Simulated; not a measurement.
# Diamond: what strain does to the gap

Diamond (C) in the cubic space group Fd3̄m; a = 3.560 Å. The plane perpendicular to [001] was stretched or squeezed and the cell left free along [001], as in a thin film on a substrate; bands by the unnamed code with r²SCAN. The gap is that between the band edges, searched over the whole zone.

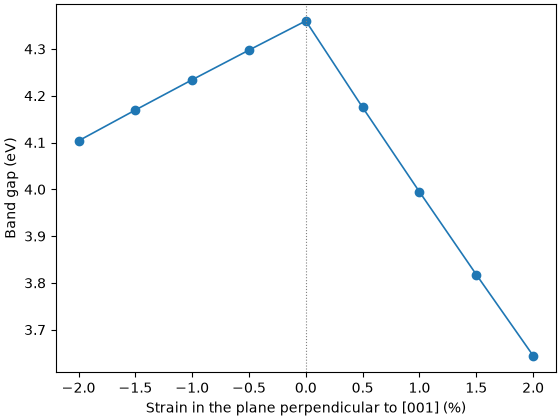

The gap is widest in the unstrained crystal, 4.36 eV, and narrows whichever way it is strained, by about 125 meV per percent of compression and 370 meV per percent of stretching at first. Band edges that are degenerate in the cubic crystal split under strain of either sign, which is why the gap has a peak at rest. The gap itself is probably too small, as r²SCAN gaps mostly are.

Values given without a source come from calculations.

Wall times in the study that this comes from, which may hold more runs than are used here (unnamed code, r2SCAN, C, 2 atoms, k-mesh 8×8×8, cutoff 500 eV), all on 4 threads of Intel Xeon Platinum 8559C (Emerald Rapids), shared host:

| run | dense mesh | runs | wall time |
| --- | --- | --- | --- |
| SCF | – | 18 | 0.32 to 1.5 s each |
| cell relaxation | – | 2 | 0.63 to 0.84 s each |
| SCF, dense-mesh levels and bands, from a saved state | 16×16×16 | 1 | 0.52 s |
| SCF and states at listed k-points, from a saved state | – | 20 | 0.33 to 0.63 s each |
| SCF, dense-mesh levels and bands, from a saved state | 12×12×12 | 8 | 0.61 to 0.7 s each |

Each time is that of one step. Some steps read the files of earlier runs, which need not all be listed here.
